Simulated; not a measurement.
# Bands of SrZrO₃ along high-symmetry lines by PBEsol and r²SCAN

SrZrO₃ (space group P4mm, No. 99), with a = 4.111 Å and c = 4.193 Å. The same cell and path were run with PBEsol and r²SCAN. Each set has its zero at its own valence-band top.

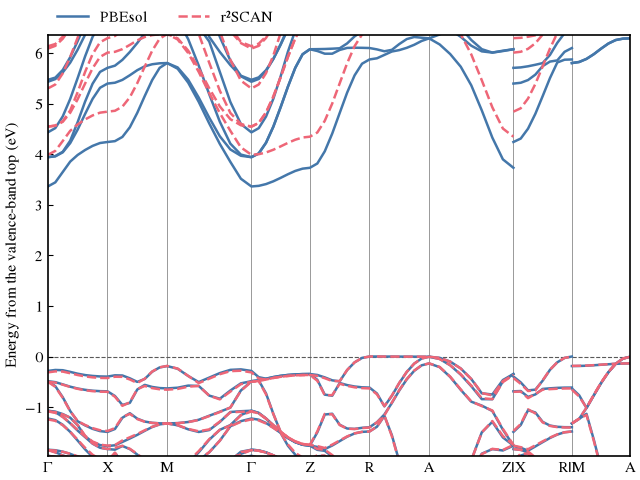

| functional | gap on the path (eV) | smallest vertical gap (eV) | valence top | conduction bottom |
| --- | --- | --- | --- | --- |
| PBEsol | 3.36 | 3.65 | R | Γ |
| r²SCAN | 3.99 | 4.30 | R | Γ |

r²SCAN gives the widest gap on this path, 3.99 eV, and PBEsol the narrowest, 3.36 eV: 0.63 eV apart. Both band edges stay at the same points. Whether SrZrO₃ takes this structure at room conditions isn't tested here.

Unless a measurement is named, the values are calculated.

Measured cost of the runs behind these results (SCF, dense-mesh levels and bands, from a saved state, SrZrO3, 5 atoms, k-mesh 6×6×6, cutoff 600 eV), all on 4 threads of Intel Xeon Platinum 8375C at 2.90GHz (Ice Lake), shared host:

| level | dense mesh | wall time |
| --- | --- | --- |
| PBEsol | 12×12×12 | 13 s |
| r2SCAN | 10×10×10 | 15 s |

Each time is that of one step. Some steps read the files of earlier runs, which need not all be listed here.
